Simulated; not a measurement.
## Geometry relaxation of SiH4O

SiH4O, computed with RKS PBE0-D4/def2-TZVP.

Figures and captions count atoms from 1; the log counts them from 0 in places.

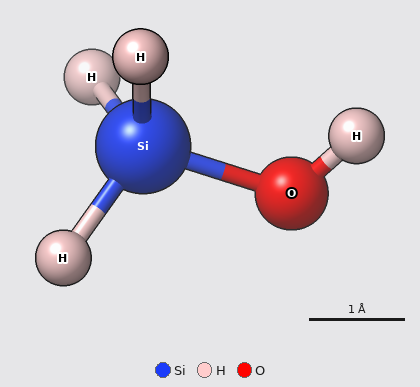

Figure 1. The starting structure (ball-and-stick view, seen at a tilt).

**Results in brief**

- outcome: converged
- total energy: −9986.2863 eV
- mean-field energy: −9986.2333 eV
- dispersion energy: −0.0530 eV
- SCF solution under orbital rotations: stable
- largest force (length of the vector) at the end: under 0.001 eV/Å
- dipole moment: 1.36 D
- hardware: 4 threads of Arm Neoverse V1, 23 GiB of memory available, shared host
- wall time: 6 s (CPU time 20 s)
- peak memory: 0.51 GiB

**Input**
```yaml
crystal:
  periodic: [false, false, false]
  atoms:
    - {symbol: Si, position_ang: [-0.558593, -0.678679, 1.730938]}
    - {symbol: H, position_ang: [0.870729, -1.081073, 1.768887]}
    - {symbol: H, position_ang: [-1.310995, -1.620653, 2.610939]}
    - {symbol: H, position_ang: [-0.723413, 0.699411, 2.239471]}
    - {symbol: O, position_ang: [-1.201176, -0.770542, 0.207069]}
    - {symbol: H, position_ang: [-1.612798, -1.601704, -0.030288]}
basis:
  gaussian: {orbitals: def2-TZVP}
hamiltonian: {xc: pbe0, dispersion: d4}
relax: {f_tol: 0.005, max_steps: 200}
```

Launched with:
```bash
dft run in.yaml --threads 4 --pin off --events-out ev --progress --plain --max-ram 9574MiB
```

**The program's output**
```
Functional definition: PBE0
  name "PBE0"
  cite "Adamo & Barone, J. Chem. Phys. 110, 6158 (1999) doi:10.1063/1.478522"
  cite "Perdew, Burke & Ernzerhof, Phys. Rev. Lett. 77, 3865 (1996) doi:10.1103/PhysRevLett.77.3865"
  parent pbe
  parameter a = 0.25
  parameter kappa = 0.804
  parameter beta = 0.06672455060314922
  exchange = (1 - a)*pbe_x(kappa = kappa, mu = beta*pi^2/3) + a*exact_x
  correlation = pbe_c(beta = beta)
595 factors; their error is unknown
mean field evaluation 1: about -9982.2180 eV, gradient 5.0e1 eV
mean field evaluation 2: about -9974.5860 eV, gradient 8.1e1 eV
mean field evaluation 4: about -9986.1714 eV, gradient 1.1e0 eV
mean field evaluation 8: about -9986.2120 eV, gradient 1.8e-1 eV
mean field -9986.21198769 eV, -366.9865216498 hartree, gradient 4.5e-5 eV, S^2 0.000000; 0 other end points of the search recorded, 0 dependent functions left out
the calculation of the forces begins
reference -9986.21201335 eV, -366.9865225931 hartree; 13, 13 occupied and 79, 79 virtual orbitals, 595 factors
relax step   1: F+E_penalty+E_count = -9986.26498702 eV  Δ(F+E_penalty+E_count) = +0.000e0 eV  max|allowed force component| = 3.736e-1 eV/Å  Δτ_max = 0.0000 Å  (23 SCF iters, accepted)
these checks for a lower state are left out or cut short: starts, cluster_reference, orbital_swaps, neighbouring_geometries, increment
595 factors; their error is unknown
mean field evaluation 16: about -9986.1757 eV, gradient 1.8e0 eV
mean field -9986.22132105 eV, -366.9868646446 hartree, gradient 9.6e-6 eV, S^2 0.000000; 0 other end points of the search recorded, 0 dependent functions left out
the calculation of the forces begins
reference -9986.22134669 eV, -366.9868655871 hartree; 13, 13 occupied and 79, 79 virtual orbitals, 595 factors
relax step   2: F+E_penalty+E_count = -9986.27431001 eV  Δ(F+E_penalty+E_count) = -9.323e-3 eV  max|allowed force component| = 1.575e-1 eV/Å  Δτ_max = 0.0339 Å  (26 SCF iters, accepted)
these checks for a lower state are left out or cut short: starts, cluster_reference, orbital_swaps, neighbouring_geometries, increment
595 factors; their error is unknown
mean field -9986.22304105 eV, -366.9869278533 hartree, gradient 9.5e-6 eV, S^2 0.000000; 0 other end points of the search recorded, 0 dependent functions left out
the calculation of the forces begins
reference -9986.22306670 eV, -366.9869287960 hartree; 13, 13 occupied and 79, 79 virtual orbitals, 595 factors
relax step   3: F+E_penalty+E_count = -9986.27603700 eV  Δ(F+E_penalty+E_count) = -1.727e-3 eV  max|allowed force component| = 1.137e-1 eV/Å  Δτ_max = 0.0122 Å  (28 SCF iters, accepted)
these checks for a lower state are left out or cut short: starts, cluster_reference, orbital_swaps, neighbouring_geometries, increment
595 factors; their error is unknown
mean field evaluation 32: about -9986.1925 eV, gradient 9.3e-4 eV
mean field -9986.22981207 eV, -366.9871766841 hartree, gradient 8.5e-6 eV, S^2 0.000000; 0 other end points of the search recorded, 0 dependent functions left out
the calculation of the forces begins
reference -9986.22983783 eV, -366.9871776306 hartree; 13, 13 occupied and 79, 79 virtual orbitals, 595 factors
relax step   4: F+E_penalty+E_count = -9986.28280513 eV  Δ(F+E_penalty+E_count) = -6.768e-3 eV  max|allowed force component| = 3.827e-1 eV/Å  Δτ_max = 0.1554 Å  (31 SCF iters, accepted)
these checks for a lower state are left out or cut short: starts, cluster_reference, orbital_swaps, neighbouring_geometries, increment
595 factors; their error is unknown
mean field -9986.18410984 eV, -366.9854971580 hartree, gradient 6.9e-6 eV, S^2 0.000000; 0 other end points of the search recorded, 0 dependent functions left out
the calculation of the forces begins
reference -9986.18413598 eV, -366.9854981184 hartree; 13, 13 occupied and 79, 79 virtual orbitals, 595 factors
relax step   5: F+E_penalty+E_count = -9986.23714531 eV  Δ(F+E_penalty+E_count) = +4.566e-2 eV  max|allowed force component| = 1.746e0 eV/Å  Δτ_max = 0.0734 Å  (26 SCF iters, rejected (line search))
these checks for a lower state are left out or cut short: starts, cluster_reference, orbital_swaps, neighbouring_geometries, increment
595 factors; their error is unknown
mean field -9986.23282502 eV, -366.9872874078 hartree, gradient 8.3e-6 eV, S^2 0.000000; 0 other end points of the search recorded, 0 dependent functions left out
the calculation of the forces begins
reference -9986.23285087 eV, -366.9872883578 hartree; 13, 13 occupied and 79, 79 virtual orbitals, 595 factors
relax step   6: F+E_penalty+E_count = -9986.28582395 eV  Δ(F+E_penalty+E_count) = -3.019e-3 eV  max|allowed force component| = 2.958e-2 eV/Å  Δτ_max = 0.0366 Å  (26 SCF iters, accepted)
these checks for a lower state are left out or cut short: starts, cluster_reference, orbital_swaps, neighbouring_geometries, increment
595 factors; their error is unknown
mean field -9986.23311302 eV, -366.9872979917 hartree, gradient 8.5e-6 eV, S^2 0.000000; 0 other end points of the search recorded, 0 dependent functions left out
the calculation of the forces begins
reference -9986.23313890 eV, -366.9872989427 hartree; 13, 13 occupied and 79, 79 virtual orbitals, 595 factors
relax step   7: F+E_penalty+E_count = -9986.28610983 eV  Δ(F+E_penalty+E_count) = -2.859e-4 eV  max|allowed force component| = 4.181e-2 eV/Å  Δτ_max = 0.0195 Å  (28 SCF iters, accepted)
these checks for a lower state are left out or cut short: starts, cluster_reference, orbital_swaps, neighbouring_geometries, increment
595 factors; their error is unknown
mean field evaluation 64: about -9986.2333 eV, gradient 8.4e-6 eV
mean field -9986.23328019 eV, -366.9873041351 hartree, gradient 8.4e-6 eV, S^2 0.000000; 0 other end points of the search recorded, 0 dependent functions left out
the calculation of the forces begins
reference -9986.23330610 eV, -366.9873050872 hartree; 13, 13 occupied and 79, 79 virtual orbitals, 595 factors
relax step   8: F+E_penalty+E_count = -9986.28627928 eV  Δ(F+E_penalty+E_count) = -1.695e-4 eV  max|allowed force component| = 1.027e-3 eV/Å  Δτ_max = 0.0140 Å  (28 SCF iters, accepted)
these checks for a lower state are left out or cut short: starts, cluster_reference, orbital_swaps, neighbouring_geometries, increment
595 factors; their error is unknown
mean field -9986.23328579 eV, -366.9873043408 hartree, gradient 8.4e-6 eV, S^2 0.000000; 0 other end points of the search recorded, 0 dependent functions left out
the calculation of the forces begins
reference -9986.23331171 eV, -366.9873052933 hartree; 13, 13 occupied and 79, 79 virtual orbitals, 595 factors
relax step   9: F+E_penalty+E_count = -9986.28628454 eV  Δ(F+E_penalty+E_count) = -5.263e-6 eV  max|allowed force component| = 1.185e-2 eV/Å  Δτ_max = 0.0054 Å  (27 SCF iters, accepted)
these checks for a lower state are left out or cut short: starts, cluster_reference, orbital_swaps, neighbouring_geometries, increment
595 factors; their error is unknown
mean field -9986.23328828 eV, -366.9873044324 hartree, gradient 5.5e-6 eV, S^2 0.000000; 0 other end points of the search recorded, 0 dependent functions left out
the calculation of the forces begins
reference -9986.23331420 eV, -366.9873053849 hartree; 13, 13 occupied and 79, 79 virtual orbitals, 595 factors
relax step  10: F+E_penalty+E_count = -9986.28628713 eV  Δ(F+E_penalty+E_count) = -2.586e-6 eV  max|allowed force component| = 1.082e-4 eV/Å  Δτ_max = 0.0006 Å  (18 SCF iters, accepted)
```

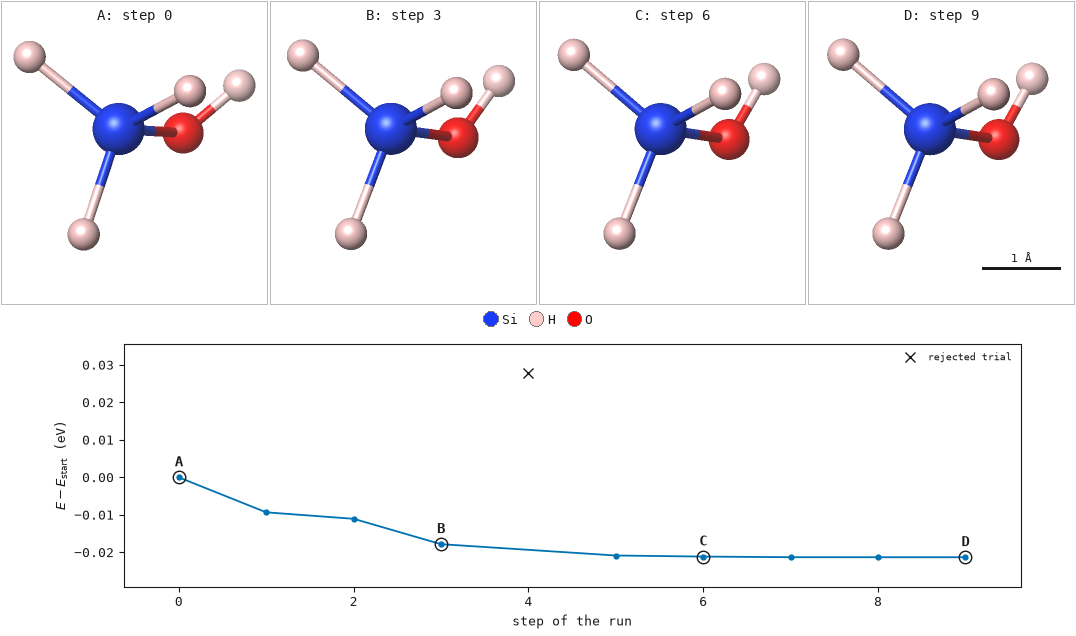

Figure 2. Frames of the relaxation (ball-and-stick view, seen at a tilt) above the curves, on which the letters mark them (the first geometry is step 0 here and step 1 in the log).

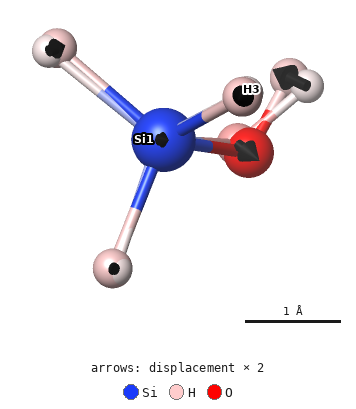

Figure 3. Start (faint) and end (solid) with the displacements as black arrows, magnified 2 times (ball-and-stick view, seen at a tilt). The two geometries are laid on each other by the best rigid fit. H6 moves most after the best rigid fit: 0.25 Å. By element the largest moves are H 0.25 Å, O 0.17 Å, Si 0.07 Å. Among the contacts that change: Si1–O5 1.656 → 1.648 Å. Among the angles that change: H3–Si1–O5 108.2° → 111.7°, H4–Si1–O5 109.0° → 105.9°. The energy falls by 0.021 eV in 9 geometry steps. The largest force component goes from 0.37 to 0.00011 eV/Å. The line search rejected the trial step at point 4 (counted from 0) and went back. (Atoms are counted from 1 in the order of the input.)

```
595 factors; their error is unknown
mean field -9986.23328828 eV, -366.9873044324 hartree, gradient 5.9e-6 eV, S^2 0.000000; 1 other end points of the search recorded, 0 dependent functions left out
the calculation of the forces begins
reference -9986.23331420 eV, -366.9873053849 hartree; 13, 13 occupied and 79, 79 virtual orbitals, 595 factors
Total energy: -9986.28631305 eV, -366.9892530566 hartree
Atom 0 at    -0.613205    -0.703133     1.762679 Å, force    -0.000058     0.000028    -0.000016 eV/Å
Atom 1 at     0.810599    -1.130708     1.679242 Å, force     0.000021    -0.000041    -0.000108 eV/Å
Atom 2 at    -1.298724    -1.586097     2.746262 Å, force    -0.000038     0.000001     0.000081 eV/Å
Atom 3 at    -0.689762     0.705309     2.212336 Å, force    -0.000030     0.000006     0.000017 eV/Å
Atom 4 at    -1.349137    -0.747744     0.288987 Å, force     0.000063     0.000106     0.000082 eV/Å
Atom 5 at    -1.396017    -1.590866    -0.162491 Å, force     0.000043    -0.000101    -0.000056 eV/Å
Dipole moment:     0.038342    -0.276596    -0.041928 e Å
```

**Trajectory as extended XYZ (Å, eV, eV/Å), 10 frames, from step=1 to step=10**
```
6
Properties=species:S:1:pos:R:3:forces:R:3 step=1 energy=-9986.26499
Si   -0.5586   -0.6787    1.7309   -0.3295  -0.3736  -0.0739
H     0.8707   -1.0811    1.7689    0.0467   0.0811  -0.0574
H    -1.3110   -1.6207    2.6109    0.0538   0.0527   0.0510
H    -0.7234    0.6994    2.2395    0.0501   0.0896  -0.0764
O    -1.2012   -0.7705    0.2071    0.1540   0.1440   0.1677
H    -1.6128   -1.6017   -0.0303    0.0249   0.0063  -0.0110
6
Properties=species:S:1:pos:R:3:forces:R:3 step=2 energy=-9986.27431
Si   -0.5760   -0.7011    1.7429   -0.0209   0.0247  -0.1124
H     0.8665   -1.0624    1.7576   -0.0092  -0.0549   0.0047
H    -1.3188   -1.6298    2.6427    0.0367   0.0308  -0.0072
H    -0.7075    0.6951    2.2194   -0.0375   0.0110   0.0050
O    -1.1999   -0.7626    0.2128    0.0082  -0.0302   0.1575
H    -1.6006   -1.5924   -0.0484    0.0227   0.0187  -0.0476
6
Properties=species:S:1:pos:R:3:forces:R:3 step=3 energy=-9986.27604
Si   -0.5766   -0.6995    1.7428   -0.0133   0.0270  -0.0738
H     0.8632   -1.0730    1.7537   -0.0068  -0.0222   0.0028
H    -1.3135   -1.6252    2.6478    0.0107   0.0105   0.0052
H    -0.7127    0.6970    2.2196   -0.0071  -0.0022  -0.0037
O    -1.2068   -0.7586    0.2168   -0.0098  -0.0369   0.1137
H    -1.5898   -1.5938   -0.0538    0.0264   0.0239  -0.0442
6
Properties=species:S:1:pos:R:3:forces:R:3 step=4 energy=-9986.28281
Si   -0.5991   -0.7021    1.7607   -0.0248  -0.0574  -0.0529
H     0.8317   -1.1132    1.7094   -0.0167   0.0052   0.0050
H    -1.3018   -1.5993    2.7204    0.0146   0.0203   0.0078
H    -0.6982    0.7062    2.2101    0.0030  -0.0216  -0.0039
O    -1.3040   -0.7534    0.2727    0.0405   0.3827   0.1451
H    -1.4649   -1.5913   -0.1463   -0.0165  -0.3292  -0.1011
6
Properties=species:S:1:pos:R:3:forces:R:3 step=5 energy=-9986.23714 accepted=F
Si   -0.6090   -0.7028    1.7672    0.0746   0.0120   0.0830
H     0.8158   -1.1387    1.6902   -0.0410   0.0407  -0.0095
H    -1.2896   -1.5820    2.7550   -0.0291  -0.0227   0.0131
H    -0.6977    0.7099    2.2098    0.0433  -0.0435   0.0095
O    -1.3454   -0.7349    0.2982   -0.2224  -1.7322  -1.1672
H    -1.4102   -1.6048   -0.1933    0.1746   1.7458   1.0711
6
Properties=species:S:1:pos:R:3:forces:R:3 step=6 energy=-9986.28582
Si   -0.6063   -0.7032    1.7609   -0.0008  -0.0068   0.0032
H     0.8205   -1.1231    1.6953    0.0002  -0.0012  -0.0046
H    -1.2993   -1.5912    2.7343   -0.0032  -0.0029   0.0056
H    -0.6942    0.7046    2.2107    0.0047  -0.0012   0.0019
O    -1.3275   -0.7472    0.2811   -0.0215   0.0151  -0.0296
H    -1.4295   -1.5932   -0.1553    0.0206  -0.0030   0.0236
6
Properties=species:S:1:pos:R:3:forces:R:3 step=7 energy=-9986.28611
Si   -0.6104   -0.7027    1.7602   -0.0018   0.0202   0.0007
H     0.8145   -1.1272    1.6861    0.0026  -0.0033  -0.0038
H    -1.3006   -1.5895    2.7367   -0.0041  -0.0021   0.0000
H    -0.6911    0.7046    2.2125    0.0011   0.0009   0.0023
O    -1.3379   -0.7440    0.2817    0.0106   0.0255   0.0418
H    -1.4107   -1.5946   -0.1502   -0.0084  -0.0412  -0.0409
6
Properties=species:S:1:pos:R:3:forces:R:3 step=8 energy=-9986.28628
Si   -0.6122   -0.7029    1.7622   -0.0001  -0.0010   0.0003
H     0.8120   -1.1295    1.6812   -0.0007   0.0000   0.0000
H    -1.2993   -1.5872    2.7435    0.0005   0.0007   0.0006
H    -0.6902    0.7053    2.2126    0.0003   0.0004   0.0002
O    -1.3457   -0.7470    0.2873   -0.0009  -0.0004   0.0000
H    -1.4008   -1.5920   -0.1598    0.0009   0.0004  -0.0010
6
Properties=species:S:1:pos:R:3:forces:R:3 step=9 energy=-9986.28629
Si   -0.6131   -0.7033    1.7626    0.0002   0.0001   0.0019
H     0.8109   -1.1304    1.6796   -0.0014  -0.0008  -0.0010
H    -1.2987   -1.5862    2.7464    0.0008   0.0007  -0.0018
H    -0.6897    0.7052    2.2122   -0.0005   0.0007   0.0004
O    -1.3490   -0.7476    0.2889   -0.0003  -0.0118  -0.0062
H    -1.3965   -1.5909   -0.1628    0.0011   0.0112   0.0068
6
Properties=species:S:1:pos:R:3:forces:R:3 step=10 energy=-9986.28629
Si   -0.6132   -0.7031    1.7627   -0.0001   0.0000   0.0000
H     0.8106   -1.1307    1.6792    0.0000   0.0000  -0.0001
H    -1.2987   -1.5861    2.7463    0.0000   0.0000   0.0001
H    -0.6898    0.7053    2.2123    0.0000   0.0000   0.0000
O    -1.3491   -0.7477    0.2890    0.0001   0.0001   0.0001
H    -1.3960   -1.5909   -0.1625    0.0000  -0.0001  -0.0001
```

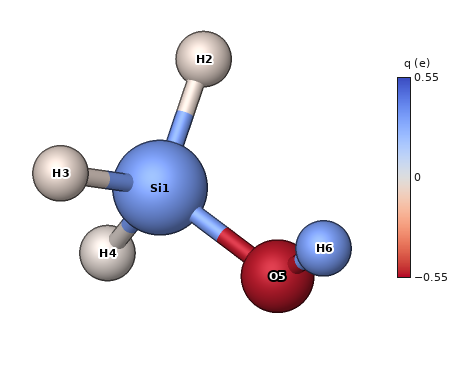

Figure 4. Mulliken charges, as the colour of each atom (ball-and-stick view, seen at a tilt; atoms are numbered from 1 in the order of the input; Mulliken charges depend strongly on the basis). By element: Si +0.33, H −0.05 to +0.32 and O −0.53 e.
